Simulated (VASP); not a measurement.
# Nb2Cu3O8: structure and properties in VASP, part 3 of 6

What structure and properties does LDA give Nb2Cu3O8, and how near are they to the measured ones? The start is a computed cell from the Materials Project.

VASP 6.6.1; LDA, no spin polarisation; plane waves and PAW (Nb_sv, Cu, O).

Still holding for the runs below: This run has no spin polarisation, although Cu can carry a moment. Its electron count is odd, so without a moment it is a metal by construction. The k-mesh is coarse for a metal. Oxides and halides of Cu are often magnetic insulators, and a metal at this level, without U or exact exchange, may be an artefact.

So far. Step 3 (Full relaxation (LDA)): It ends with a largest force of 0.007 eV/Å and a pressure of -0.02 GPa.

### Step 4. Second relaxation

The basis stayed that of the start cell while the cell moved. A rerun from the cell reached resets it; the error of the finite cutoff stays.

Contents of INCAR:

```
SYSTEM = Nb2Cu3O8
PREC = Accurate
ENCUT = 520
EDIFF = 1E-06
NELM = 100
ISMEAR = 0
SIGMA = 0.05
LREAL = .FALSE.
ALGO = Normal
GGA = CA
NBANDS = 66
LASPH = .TRUE.
LORBIT = 11
LWAVE = .FALSE.
LCHARG = .FALSE.
KPAR = 8
IBRION = 2
NSW = 60
ISIF = 3
EDIFFG = -0.01
```

Contents of POSCAR:

```
Nb2Cu3O8
1.0
    5.1697097162      0.0199800688     -0.0561104239
    2.1717378808      4.9275240061     -0.0161874617
    0.8142109711      1.4986574467      5.5905710105
Nb Cu O
2 3 8
Direct
    0.7788700959      0.4633087257      0.3486995429
    0.2211299041      0.5366912743      0.6513004571
    0.0000000000      0.0000000000      0.0000000000
    0.5454367150      0.9263163861      0.7603035232
    0.4545632850      0.0736836139      0.2396964768
    0.7636097295      0.8024417003      0.0907612954
    0.2363902705      0.1975582997      0.9092387046
    0.7404988084      0.2442264772      0.1693401742
    0.2595011916      0.7557735228      0.8306598258
    0.6376127278      0.2630545038      0.6394391332
    0.3623872722      0.7369454962      0.3605608668
    0.8262860872      0.6832949639      0.5987529352
    0.1737139128      0.3167050361      0.4012470648
```

Contents of KPOINTS:

```
Automatic mesh
0
Gamma
5 5 4
0 0 0
```

PAW data sets: Nb_sv, Cu and O (LDA family, release 64).

Command:

```sh
$ mpirun -np 8 vasp_std
```

The program printed:

```text
[... set-up lines as in an earlier step ...]
 entering main loop
       N       E                     dE             d eps       ncg     rms          rms(c)
DAV:   1     0.172690345059E+04    0.17269E+04   -0.49483E+04  6804   0.215E+03
DAV:   2     0.238703398402E+03   -0.14882E+04   -0.14019E+04  7014   0.689E+02
DAV:   3    -0.883628278069E+02   -0.32707E+03   -0.31194E+03  9364   0.314E+02
DAV:   4    -0.126134031294E+03   -0.37771E+02   -0.36961E+02 11086   0.113E+02
DAV:   5    -0.128350878830E+03   -0.22168E+01   -0.21973E+01 12776   0.286E+01    0.350E+01
DAV:   6    -0.112568118432E+03    0.15783E+02   -0.26209E+02 11256   0.188E+02    0.205E+01
DAV:   7    -0.104793009226E+03    0.77751E+01   -0.50392E+01 10792   0.106E+02    0.108E+01
DAV:   8    -0.105364241016E+03   -0.57123E+00   -0.24632E+01 12344   0.714E+01    0.117E+01
DAV:   9    -0.104373721832E+03    0.99052E+00   -0.68837E+00 11016   0.471E+01    0.543E+00
DAV:  10    -0.104140501640E+03    0.23322E+00   -0.23757E+00 10480   0.177E+01    0.317E+00
DAV:  11    -0.104107121701E+03    0.33380E-01   -0.88490E-01 11880   0.768E+00    0.162E+00
DAV:  12    -0.104094581136E+03    0.12541E-01   -0.29114E-01 11544   0.473E+00    0.133E+00
DAV:  13    -0.104100677158E+03   -0.60960E-02   -0.29654E-01  9904   0.565E+00    0.163E+00
DAV:  14    -0.104087562054E+03    0.13115E-01   -0.12039E-01  9760   0.341E+00    0.247E-01
DAV:  15    -0.104085338860E+03    0.22232E-02   -0.12536E-02 11472   0.848E-01    0.336E-01
DAV:  16    -0.104084820124E+03    0.51874E-03   -0.41162E-03 11024   0.525E-01    0.181E-02
DAV:  17    -0.104084790089E+03    0.30035E-04   -0.65329E-04 10728   0.201E-01    0.125E-01
DAV:  18    -0.104084732382E+03    0.57707E-04   -0.32370E-04 10384   0.164E-01    0.278E-02
DAV:  19    -0.104084719771E+03    0.12611E-04   -0.10323E-05  7080   0.475E-02    0.301E-02
DAV:  20    -0.104084717879E+03    0.18925E-05   -0.43130E-06  5160   0.195E-02    0.201E-02
DAV:  21    -0.104084716175E+03    0.17039E-05   -0.22873E-06  4848   0.186E-02    0.121E-02
DAV:  22    -0.104084715431E+03    0.74409E-06   -0.16393E-06  4816   0.146E-02
   1 F= -.10408472E+03 E0= -.10407983E+03  d E =-.104085E+03
 curvature:   0.00 expect dE= 0.000E+00 dE for cont linesearch  0.000E+00
 trial: gam= 0.00000 g(F)=  0.158E-04 g(S)=  0.323E-04 ort = 0.000E+00 (trialstep = 0.100E+01)
 search vector abs. value=  0.481E-04
 reached required accuracy - stopping structural energy minimisation
```

Elapsed: 1.9 min, on 8 MPI ranks of Intel Xeon Platinum 8259CL at 2.50GHz (Skylake/Cascade Lake), shared host; peak memory 4.1 GiB.

From OUTCAR (step 4):

```text
  LATTYP: Found a triclinic cell.
 ALAT       =     5.7509491795
 B/A-ratio  =     2.1993029393
 C/A-ratio  =     0.8989912197
 COS(alpha) =     0.0023050158
 COS(beta)  =     0.5180432807
 COS(gamma) =     0.7682447232

The static configuration has the point symmetry S_2 .

 Found     51 irreducible k-points:

   dimension x,y,z NGX =    40 NGY =   40 NGZ =   48
   dimension x,y,z NGXF=    80 NGYF=   80 NGZF=   96

   ENCUT  =  520.0 eV  38.22 Ry    6.18 a.u.   9.61 10.01 10.87*2*pi/ulx,y,z

   NELECT =     107.0000    total number of electrons

 E-fermi :   5.4186

 k-point     1 :       0.0000    0.0000    0.0000
  band No.  band energies     occupation
    ...
     50       4.3467      2.00000
     51       4.7719      2.00000
     52       5.0360      2.00000
     53       5.2757      1.99995
     54       5.3684      1.84374
     55       5.5211      0.00375
     56       7.9242      0.00000
     57       8.1797      0.00000
     58       8.4014      0.00000
     59       8.4502      0.00000
    ...

 k-point     2 :       0.2000   -0.0000   -0.0000
  band No.  band energies     occupation
    ...
     49       4.1401      2.00000
     50       4.3178      2.00000
     51       4.7546      2.00000
     52       4.9314      2.00000
     53       5.1121      2.00000
     54       5.5524      0.00015
     55       5.7679      0.00000
     56       7.9330      0.00000
     57       8.0590      0.00000
     58       8.3198      0.00000
    ...

  Total        0.0359065      0.0411835      0.0622646     -0.0036165      0.0267530      0.0137997
  in kB        0.4041678      0.4635654      0.7008573     -0.0407074      0.3011342      0.1553307
  external PRESSURE =       0.5228635 kB  Pullay stress =       0.0000000 kB

  energy-cutoff  :      520.00
  volume of cell :      142.34
      direct lattice vectors                 reciprocal lattice vectors
     5.169709716  0.019980069 -0.056110424     0.193706731 -0.085391035 -0.005320787
     2.171737881  4.927524006 -0.016187462    -0.001375526  0.203369488 -0.054316675
     0.814210971  1.498657447  5.590571010     0.001940178 -0.000268182  0.178661929

 POSITION                                       TOTAL-FORCE (eV/Angst)
 -----------------------------------------------------------------------------------
      5.31663      2.82111      1.89823         0.000725     -0.000864      0.001872
      2.83903      3.62505      3.62005        -0.000725      0.000864     -0.001872
      0.00000      0.00000      0.00000        -0.000000      0.000000      0.000000
      5.45051      5.71478      4.20493         0.004732     -0.000732     -0.000744
      2.70515      0.73138      1.31334        -0.004732      0.000732      0.000744
      5.76423      4.10533      0.45157        -0.000512     -0.005463      0.003992
      2.39143      2.34083      5.06670         0.000512      0.005463     -0.003992
      4.49644      1.47201      0.90121        -0.004358      0.000771      0.003634
      3.65922      4.97415      4.61707         0.004358     -0.000771     -0.003634
      4.38820      2.26725      3.53479         0.001379      0.004502     -0.001160
      3.76746      4.17891      1.98348        -0.001379     -0.004502      0.001160
      6.24311      4.28079      3.28995         0.000257     -0.001321     -0.005576
      1.91255      2.16537      2.22833        -0.000257      0.001321      0.005576
 -----------------------------------------------------------------------------------
    total drift:                                0.000000     -0.000000      0.000000

  FREE ENERGIE OF THE ION-ELECTRON SYSTEM (eV)
  ---------------------------------------------------
  free  energy   TOTEN  =      -104.0847154308 eV

  energy  without entropy=     -104.0749378529  energy(sigma->0) =     -104.07982664

 total charge
# of ion       s       p       d       tot
------------------------------------------
    1        2.219   6.138   2.193  10.550
    2        2.219   6.138   2.193  10.550
    3        0.415   0.489   9.110  10.014
    4        0.356   0.417   9.163   9.936
    5        0.356   0.417   9.163   9.936
    6        1.563   3.441   0.000   5.003
    7        1.563   3.441   0.000   5.003
    8        1.563   3.451   0.000   5.014
    9        1.563   3.451   0.000   5.014
   10        1.562   3.466   0.000   5.027
   11        1.562   3.466   0.000   5.027
   12        1.559   3.470   0.000   5.029
   13        1.559   3.470   0.000   5.029
--------------------------------------------------
tot         18.058  41.252  31.823  91.133

[... 3 parts as in an earlier step ...]

[... 7 further parts left out ...]
```

CONTCAR:

```
Nb2Cu3O8
   1.00000000000000
     5.1697097161999999    0.0199800688000000   -0.0561104239000000
     2.1717378807999999    4.9275240060999996   -0.0161874617000000
     0.8142109711000000    1.4986574467000000    5.5905710104999997
  Nb              Cu              O
     2     3     8
Direct
     0.7788700958999968    0.4633087257000028    0.3486995429000004
     0.2211299041000032    0.5366912742999972    0.6513004570999996
     0.0000000000000000    0.0000000000000000    0.0000000000000000
     0.5454367150000010    0.9263163860999981    0.7603035232000011
     0.4545632849999990    0.0736836139000019    0.2396964767999989
     0.7636097294999971    0.8024417003000011    0.0907612954000001
     0.2363902705000029    0.1975582996999989    0.9092387045999999
     0.7404988083999982    0.2442264772000016    0.1693401742000020
     0.2595011916000018    0.7557735227999984    0.8306598257999980
     0.6376127277999970    0.2630545037999994    0.6394391331999998
     0.3623872722000030    0.7369454962000006    0.3605608668000002
     0.8262860872000033    0.6832949639000034    0.5987529351999967
     0.1737139127999967    0.3167050360999966    0.4012470648000033
```

Little changed from the start: no atom moved by 0.005 Å and no cell edge by 0.1 %.

This step gave:

- free energy (TOTEN): -104.0847 eV
- energy at zero smearing: -104.0798 eV
- Fermi energy: 5.419 eV
- pressure: 0.05229 GPa
- SCF cycles over all ionic steps: 22

It ends with a largest force of 0.007 eV/Å and a pressure of 0.05 GPa. The volume moved by under 0.01 %: the run met its threshold at the first step.

### Step 5. Density, ELF and potential (LDA)

The relaxed cell gets a fresh self-consistent run, on a basis set for its own volume, to fix the density and to check the remaining stress.

Edit INCAR of step 4 so:

```diff
@@ -14,7 +14,5 @@
 LWAVE = .FALSE.
-LCHARG = .FALSE.
-KPAR = 8
-IBRION = 2
-NSW = 60
-ISIF = 3
-EDIFFG = -0.01
+LCHARG = .TRUE.
+ISIF = 2
+LELF = .TRUE.
+LVHAR = .TRUE.
```

POSCAR is that of step 4.

KPOINTS is that of step 4.

Command:

```sh
$ mpirun -np 8 vasp_std
```

The program printed:

```text
[banner, memory and clock lines left out]
running    8 mpi-ranks, on    1 nodes
 distrk:  each k-point on    8 cores,    1 groups
 distr:  one band on    1 cores,    8 groups

 POSCAR found type information on POSCAR NbCuO
 POSCAR found :  3 types and      13 ions
 [... a notice as in an earlier step ...]

 LDA part: xc-table for (Slater(with rela. corr.)+CA(PZ))
 , standard interpolation
|                                                                             |
|           W    W    AA    RRRRR   N    N  II  N    N   GGGG   !!!           |
|           W    W   A  A   R    R  NN   N  II  NN   N  G    G  !!!           |
|           W    W  A    A  R    R  N N  N  II  N N  N  G       !!!           |
|           W WW W  AAAAAA  RRRRR   N  N N  II  N  N N  G  GGG   !            |
|           WW  WW  A    A  R   R   N   NN  II  N   NN  G    G                |
|           W    W  A    A  R    R  N    N  II  N    N   GGGG   !!!           |
|                                                                             |
|     The number of bands has been changed from the values supplied in        |
|     The orbitals not found in the WAVECAR file will be initialized with     |
|     random numbers, which is usually adequate. For correlated               |
|     calculations, however, you should redo the groundstate calculation.     |
|     I found NBANDS = 66. Now, NBANDS = 72.                                  |
|                                                                             |

 POSCAR, INCAR and KPOINTS ok, starting setup
 FFT: planning ... GRIDC
 FFT: planning ... GRID_SOFT
 FFT: planning ... GRID
 WAVECAR not read
 entering main loop
       N       E                     dE             d eps       ncg     rms          rms(c)
DAV:   1     0.170341854782E+04    0.17034E+04   -0.48275E+04  7496   0.198E+03
DAV:   2     0.227740025435E+03   -0.14757E+04   -0.13541E+04  7568   0.650E+02
DAV:   3    -0.907919865955E+02   -0.31853E+03   -0.30000E+03  9688   0.288E+02
DAV:   4    -0.126304143842E+03   -0.35512E+02   -0.34553E+02 12016   0.101E+02
DAV:   5    -0.128370166072E+03   -0.20660E+01   -0.20526E+01 13736   0.248E+01    0.350E+01
DAV:   6    -0.112925765202E+03    0.15444E+02   -0.22436E+02 12312   0.172E+02    0.202E+01
DAV:   7    -0.104913438071E+03    0.80123E+01   -0.45751E+01 11856   0.967E+01    0.108E+01
DAV:   8    -0.105342662307E+03   -0.42922E+00   -0.22267E+01 13320   0.634E+01    0.116E+01
DAV:   9    -0.104359592898E+03    0.98307E+00   -0.64208E+00 12056   0.414E+01    0.531E+00
DAV:  10    -0.104132112462E+03    0.22748E+00   -0.20003E+00 11312   0.152E+01    0.282E+00
DAV:  11    -0.104097084185E+03    0.35028E-01   -0.54947E-01 12648   0.603E+00    0.102E+00
DAV:  12    -0.104085980702E+03    0.11103E-01   -0.75613E-02 11464   0.210E+00    0.460E-01
DAV:  13    -0.104087280212E+03   -0.12995E-02   -0.40997E-02 11776   0.189E+00    0.700E-01
DAV:  14    -0.104085700474E+03    0.15797E-02   -0.34148E-02 10976   0.177E+00    0.332E-01
DAV:  15    -0.104085159483E+03    0.54099E-03   -0.11378E-02 10976   0.912E-01    0.260E-01
DAV:  16    -0.104084783562E+03    0.37592E-03   -0.26673E-03 12696   0.366E-01    0.209E-02
DAV:  17    -0.104084744920E+03    0.38642E-04   -0.33027E-04 12304   0.130E-01    0.781E-02
DAV:  18    -0.104084720977E+03    0.23943E-04   -0.16832E-04 10104   0.109E-01    0.745E-03
DAV:  19    -0.104084716748E+03    0.42286E-05   -0.87757E-06  6272   0.271E-02    0.180E-02
DAV:  20    -0.104084715642E+03    0.11061E-05   -0.55624E-06  4944   0.196E-02    0.495E-03
DAV:  21    -0.104084715393E+03    0.24892E-06   -0.55937E-07  4920   0.770E-03
   1 F= -.10408472E+03 E0= -.10407983E+03  d E =-.977825E-02
```

The job ended after 2.1 min (8 MPI ranks; peak memory 1.8 GiB; 16 min of CPU time).

Parts of OUTCAR (step 5):

```text
The static configuration has the point symmetry S_2 .

 Found     51 irreducible k-points:

   k-points           NKPTS =     51   k-points in BZ     NKDIM =     51   number of bands    NBANDS=     72

   NELECT =     107.0000    total number of electrons

 E-fermi :   5.4186

 k-point     1 :       0.0000    0.0000    0.0000
  band No.  band energies     occupation
    ...
     50       4.3467      2.00000
     51       4.7720      2.00000
     52       5.0361      2.00000
     53       5.2758      1.99995
     54       5.3685      1.84360
     55       5.5211      0.00375
     56       7.9243      0.00000
     57       8.1797      0.00000
     58       8.4014      0.00000
     59       8.4502      0.00000
    ...

 k-point     2 :       0.2000   -0.0000   -0.0000
  band No.  band energies     occupation
    ...
     49       4.1402      2.00000
     50       4.3179      2.00000
     51       4.7547      2.00000
     52       4.9314      2.00000
     53       5.1122      2.00000
     54       5.5524      0.00015
     55       5.7679      0.00000
     56       7.9330      0.00000
     57       8.0590      0.00000
     58       8.3198      0.00000
    ...

  Total        0.0371503      0.0433549      0.0640583     -0.0041830      0.0263125      0.0141755
  in kB        0.4181677      0.4880072      0.7210469     -0.0470843      0.2961760      0.1595612
  external PRESSURE =       0.5424072 kB  Pullay stress =       0.0000000 kB

 POSITION                                       TOTAL-FORCE (eV/Angst)
 -----------------------------------------------------------------------------------
      5.31663      2.82111      1.89823         0.000924     -0.000879      0.001959
      2.83903      3.62505      3.62005        -0.000924      0.000879     -0.001959
      0.00000      0.00000      0.00000        -0.000000      0.000000     -0.000000
      5.45051      5.71478      4.20493         0.004656     -0.000691     -0.000698
      2.70515      0.73138      1.31334        -0.004656      0.000691      0.000698
      5.76423      4.10533      0.45157         0.000190     -0.005543      0.004291
      2.39143      2.34083      5.06670        -0.000190      0.005543     -0.004291
      4.49644      1.47201      0.90121        -0.003905      0.000881      0.003550
      3.65922      4.97415      4.61707         0.003905     -0.000881     -0.003550
      4.38820      2.26725      3.53479         0.001828      0.005031     -0.001278
      3.76746      4.17891      1.98348        -0.001828     -0.005031      0.001278
      6.24311      4.28079      3.28995         0.000642     -0.001927     -0.005850
      1.91255      2.16537      2.22833        -0.000642      0.001927      0.005850
 -----------------------------------------------------------------------------------
    total drift:                                0.000000      0.000000      0.000000

  FREE ENERGIE OF THE ION-ELECTRON SYSTEM (eV)
  ---------------------------------------------------
  free  energy   TOTEN  =      -104.0847153930 eV

  energy  without entropy=     -104.0749371467  energy(sigma->0) =     -104.07982627

[... 8 parts as in an earlier step ...]

[... 5 further parts left out ...]
```

Numbers from this step:

```yaml
scf_cycles: 21
bands: 72
pressure: 0.05424 GPa
```

Valence electrons inside each PAW sphere by angular momentum. Sphere charges, by row:

```
atom  s (e)  p (e)  d (e)  tot (e)
 Nb1  2.219  6.138  2.193    10.55
 Nb2  2.219  6.138  2.193    10.55
 Cu3  0.415  0.489   9.11    10.01
 Cu4  0.356  0.417  9.163    9.936
 Cu5  0.356  0.417  9.163    9.936
  O6  1.563  3.441      0    5.003
  O7  1.563  3.441      0    5.003
  O8  1.563  3.451      0    5.014
  O9  1.563  3.451      0    5.014
 O10  1.562  3.466      0    5.027
 O11  1.562  3.466      0    5.027
 O12  1.559   3.47      0    5.029
 O13  1.559   3.47      0    5.029
```

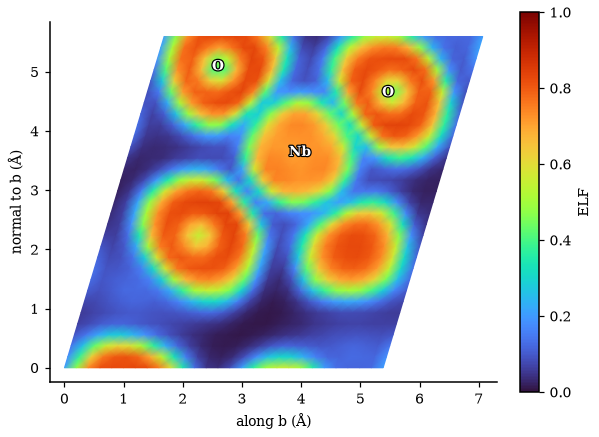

ELF in the bc plane at fractional x = 0.221, with atoms of Nb and O within 0.2 Å of it. It is the smooth field of the valence electrons, not physical close to the nuclei.

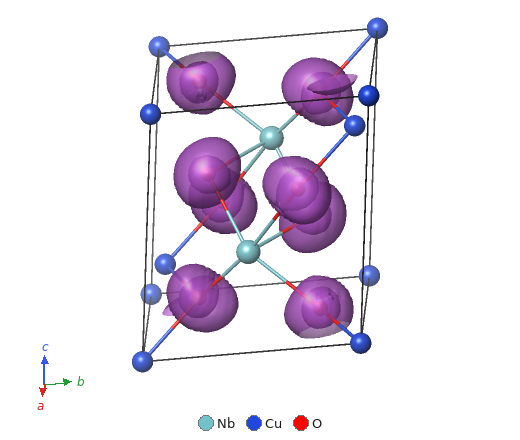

Surface of ELF = 0.78. Bonds to atoms that aren't drawn are left out.

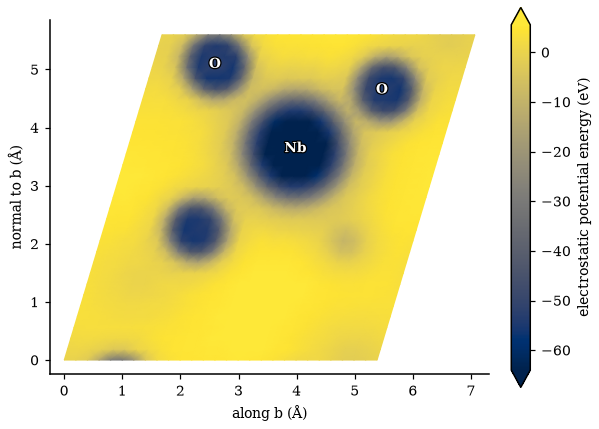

Electrostatic potential energy in the bc plane at fractional x = 0.221, with atoms of Nb and O within 0.2 Å of it. With pseudopotentials it is smooth inside the atoms' cores, unlike the true potential.

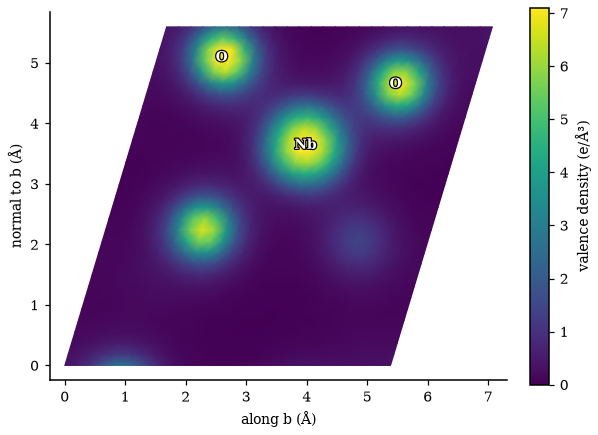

Valence density in the bc plane at fractional x = 0.221, with atoms of Nb and O within 0.2 Å of it. It is the smooth field of the valence electrons, not physical close to the nuclei.

In this run the pressure is 0.05 GPa, small enough to go on.

[end of part 3 of 6]

[Lines on the potential files, build, host, timing and source positions are cut from VASP's logs without a mark.]

[Logs are printed without paths, hosts, clocks, repeated set-up lines and the standing remarks that a program may print on its own settings, such as how far it seeks lower states.]

[Hosts, paths, dates, database ids (printed as entryN), source tags and the programs' standing remarks are cut or masked in the printed files.]

[A measured line is paired with the nearest computed mode of its activity, which favours agreement.]

[In band tables of VASP the shares of atoms and orbitals are scaled to a sum of 1 inside the atoms' spheres.]
